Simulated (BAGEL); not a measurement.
# C4H6 (Bicyclo[1.1.0]butane): PBE0/cc-pVDZ (density fitting with cc-pvqz-jkfit)

What is the energy change on altering one bond length of C4H6 (Bicyclo[1.1.0]butane) at PBE0/cc-pVDZ (density fitting with cc-pvqz-jkfit)? 

The results are computed with BAGEL 1.2.2.

**The experiment to reproduce.**

NIST CCCBDB quotes, for the gas: dipole moment 0.68 D.

The results are compared with them further down.

### Step 1. The structure to begin with

C4H6 has 10 atoms, charge 0, and is taken as a singlet. SMILES: `C1C2CC12`. Geometry: relaxed at PBE0-D4/def2-TZVP.

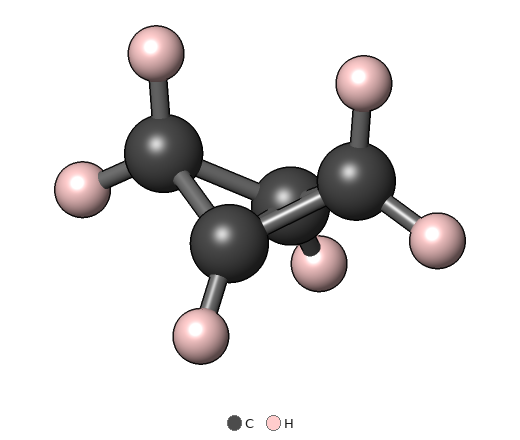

The structure, seen from a chosen angle (carbon dark grey, hydrogen pink).

### Step 2. A single-point energy at PBE0/cc-pVDZ (density fitting with cc-pvqz-jkfit)

File calc.json:

```json
{ "bagel" : [

{
  "title" : "molecule",
  "basis" : "cc-pvdz.json",
  "df_basis" : "cc-pvqz-jkfit",
  "angstrom" : true,
  "geometry" : [
    { "atom" : "C", "xyz" : [   -0.500360,    0.926240,   -0.506260 ] },
    { "atom" : "C", "xyz" : [   -0.480080,   -0.553570,   -0.339790 ] },
    { "atom" : "C", "xyz" : [    0.234320,   -0.614330,    0.965540 ] },
    { "atom" : "C", "xyz" : [    0.762290,    0.222750,   -0.147350 ] },
    { "atom" : "H", "xyz" : [   -0.581140,    1.306650,   -1.520300 ] },
    { "atom" : "H", "xyz" : [   -0.999060,    1.537560,    0.247130 ] },
    { "atom" : "H", "xyz" : [   -0.700790,   -1.335320,   -1.047900 ] },
    { "atom" : "H", "xyz" : [   -0.206710,   -0.123920,    1.834450 ] },
    { "atom" : "H", "xyz" : [    0.771970,   -1.530770,    1.190450 ] },
    { "atom" : "H", "xyz" : [    1.699560,    0.164700,   -0.675970 ] }
  ]
},
{ "title" : "ks", "xc_func" : "pbe0" },
{ "title" : "print", "file" : "orbitals.molden", "orbitals" : true }

]}
```

The basis set cc-pVDZ is read from a file made from the Basis Set Exchange's data (not shown).

Started as:

```bash
BAGEL_NUM_THREADS=1 BAGEL calc.json > calc.out
```

What it wrote:

```text
* using 1 threads per process

  ===============================================================
  ===============================================================

  *** Geometry ***

  { "atom" : "C", "xyz" : [     -0.945543,      1.750340,     -0.956693 ] },
  { "atom" : "C", "xyz" : [     -0.907220,     -1.046096,     -0.642110 ] },
  { "atom" : "C", "xyz" : [      0.442801,     -1.160915,      1.824606 ] },
  { "atom" : "C", "xyz" : [      1.440519,      0.420936,     -0.278451 ] },
  { "atom" : "H", "xyz" : [     -1.098195,      2.469211,     -2.872951 ] },
  { "atom" : "H", "xyz" : [     -1.887950,      2.905567,      0.467008 ] },
  { "atom" : "H", "xyz" : [     -1.324301,     -2.523389,     -1.980244 ] },
  { "atom" : "H", "xyz" : [     -0.390625,     -0.234175,      3.466608 ] },
  { "atom" : "H", "xyz" : [      1.458812,     -2.892736,      2.249624 ] },
  { "atom" : "H", "xyz" : [      3.211703,      0.311238,     -1.277398 ] },

  Number of auxiliary basis functions:      730

  Since a DF basis is specified, we compute 2- and 3-index integrals:
    o Being stored without compression. Storage requirement is 0.043 GB

  Number of basis functions:       86
  Number of electrons      :       30

    * METHOD: MOLECULE                             0.64

  *** Kohn-Sham DFT ***

    * Removing 20292 points whose weight is below 1.00e-10
    * Grid points: 128768

  === Nuclear Repulsion ===
   116.9673174099

       - DIIS with orbital gradients will be used.

  === KS iteration (pbe0 / cc-pvdz.json) ===
      0       -127.34486378          0.13862284           0.45
      1       -129.72315958          0.13915436           0.47
      2       -130.43034145          0.15365510           0.45
      3       -153.32980022          0.05744109           0.45
      4       -154.81774598          0.04102388           0.46
      5       -155.55417508          0.02319982           0.46
      6       -155.58382712          0.02088832           0.45
      7       -155.75688128          0.00538034           0.46
      8       -155.77003625          0.00133258           0.46
      9       -155.77070220          0.00043580           0.47
     10       -155.77079079          0.00004051           0.46
     11       -155.77079173          0.00000716           0.46
     12       -155.77079173          0.00000664           0.45
     13       -155.77079175          0.00000068           0.45
     14       -155.77079175          0.00000022           0.46
     15       -155.77079175          0.00000008           0.45
     16       -155.77079175          0.00000001           0.45
     17       -155.77079175          0.00000000           0.45
    * SCF iteration converged.

    * Permanent dipole moment:
           (   -0.126551,     0.148391,     0.218509) a.u.

    * METHOD: KS                                   8.94

    * METHOD: PRINT                                0.01

  ===============================================================
```

Run time: 9.9 s. Hardware: 1 thread of Arm Neoverse V2, shared host; peak memory 0.51 GiB.

### Step 3. The distorted shape

File calc.json:

```json
{ "bagel" : [

{
  "title" : "molecule",
  "basis" : "cc-pvdz.json",
  "df_basis" : "cc-pvqz-jkfit",
  "angstrom" : "true",
  "geometry" : [
    { "atom" : "C", "xyz" : [      -0.435736,       0.621911,       0.304974 ] },
    { "atom" : "C", "xyz" : [      -0.415456,      -0.857899,       0.471444 ] },
    { "atom" : "C", "xyz" : [       0.298944,      -0.918659,       1.776774 ] },
    { "atom" : "C", "xyz" : [       0.826914,      -0.081579,       0.663884 ] },
    { "atom" : "H", "xyz" : [      -0.581140,       1.306650,      -1.520300 ] },
    { "atom" : "H", "xyz" : [      -0.934436,       1.233231,       1.058364 ] },
    { "atom" : "H", "xyz" : [      -0.636166,      -1.639649,      -0.236666 ] },
    { "atom" : "H", "xyz" : [      -0.142086,      -0.428249,       2.645684 ] },
    { "atom" : "H", "xyz" : [       0.836594,      -1.835099,       2.001684 ] },
    { "atom" : "H", "xyz" : [       1.764184,      -0.139629,       0.135264 ] }
  ]
},

{ "title" : "ks", "xc_func" : "pbe0" },

{ "title" : "print", "file" : "orbitals.molden", "orbitals" : "true" }

]}
```

The basis set cc-pVDZ is read from a file made from the Basis Set Exchange's data (not shown).

Started as:

```bash
BAGEL_NUM_THREADS=1 BAGEL calc.json > calc.out
```

What it wrote:

```text
* using 1 threads per process

  ===============================================================
  ===============================================================

  *** Geometry ***

  { "atom" : "C", "xyz" : [     -0.823422,      1.175241,      0.576317 ] },
  { "atom" : "C", "xyz" : [     -0.785098,     -1.621194,      0.890900 ] },
  { "atom" : "C", "xyz" : [      0.564922,     -1.736014,      3.357616 ] },
  { "atom" : "C", "xyz" : [      1.562641,     -0.154162,      1.254559 ] },
  { "atom" : "H", "xyz" : [     -1.098195,      2.469211,     -2.872951 ] },
  { "atom" : "H", "xyz" : [     -1.765828,      2.330469,      2.000018 ] },
  { "atom" : "H", "xyz" : [     -1.202180,     -3.098488,     -0.447234 ] },
  { "atom" : "H", "xyz" : [     -0.268504,     -0.809273,      4.999618 ] },
  { "atom" : "H", "xyz" : [      1.580934,     -3.467835,      3.782635 ] },
  { "atom" : "H", "xyz" : [      3.333825,     -0.263861,      0.255612 ] },

  Number of auxiliary basis functions:      730

  Since a DF basis is specified, we compute 2- and 3-index integrals:
    o Being stored without compression. Storage requirement is 0.043 GB

  Number of basis functions:       86
  Number of electrons      :       30

    * METHOD: MOLECULE                             0.64

  *** Kohn-Sham DFT ***

    * Removing 19446 points whose weight is below 1.00e-10
    * Grid points: 129614

  === Nuclear Repulsion ===
   114.5470828151

       - DIIS with orbital gradients will be used.

  === KS iteration (pbe0 / cc-pvdz.json) ===
      0       -127.22157989          0.13710484           0.45
      1       -126.73072084          0.13606655           0.45
      2       -130.10126112          0.14040148           0.46
      3       -152.34277389          0.06012425           0.46
      4       -154.79870836          0.04188545           0.45
      5       -155.55756162          0.01300209           0.45
      6       -155.58894041          0.01116772           0.45
      7       -155.62185030          0.00637431           0.45
      8       -155.63903502          0.00182567           0.46
      9       -155.64148235          0.00042310           0.45
     10       -155.64160077          0.00019175           0.45
     11       -155.64161631          0.00001039           0.44
     12       -155.64161638          0.00000413           0.44
     13       -155.64161639          0.00000173           0.44
     14       -155.64161639          0.00000063           0.44
     15       -155.64161639          0.00000026           0.44
     16       -155.64161639          0.00000009           0.45
     17       -155.64161639          0.00000003           0.46
     18       -155.64161639          0.00000002           0.47
     19       -155.64161639          0.00000001           0.47
    * SCF iteration converged.

    * Permanent dipole moment:
           (   -0.223593,     0.404758,    -0.189389) a.u.

    * METHOD: KS                                   9.73

    * METHOD: PRINT                                0.01

  ===============================================================
```

Wall time 11 s (1 thread of Arm Neoverse V2, shared host); peak memory 0.51 GiB.

### Step 4. Outcome

At PBE0/cc-pVDZ (density fitting with cc-pvqz-jkfit):

| quantity | value |
| --- | --- |
| first shape: total energy | -155.77079 Eh |
| first shape: dipole moment | 0.74 D |
| first shape: HOMO energy | -6.92 eV |
| first shape: LUMO energy | 2.25 eV |
| first shape: HOMO–LUMO gap | 9.17 eV |
| distorted shape: total energy | -155.64162 Eh |
| distorted shape: dipole moment | 1.27 D |
| distorted shape: HOMO energy | -7.12 eV |
| distorted shape: LUMO energy | -1.61 eV |
| distorted shape: HOMO–LUMO gap | 5.51 eV |
| energy change with the C1–H5 bond stretched from 1.086 to 1.955 Å | 3.515 eV |

What this shows: With the C1–H5 bond stretched from 1.086 to 1.955 Å the energy rises by 3.52 eV (339 kJ/mol). The first shape isn't relaxed at this level, so the change isn't measured from a minimum. A restricted reference can't describe the breaking bond well at this length. Experiment gives 0.68 D for the dipole moment (NIST CCCBDB), so the computed value is 0.06 D (9 %) too high.
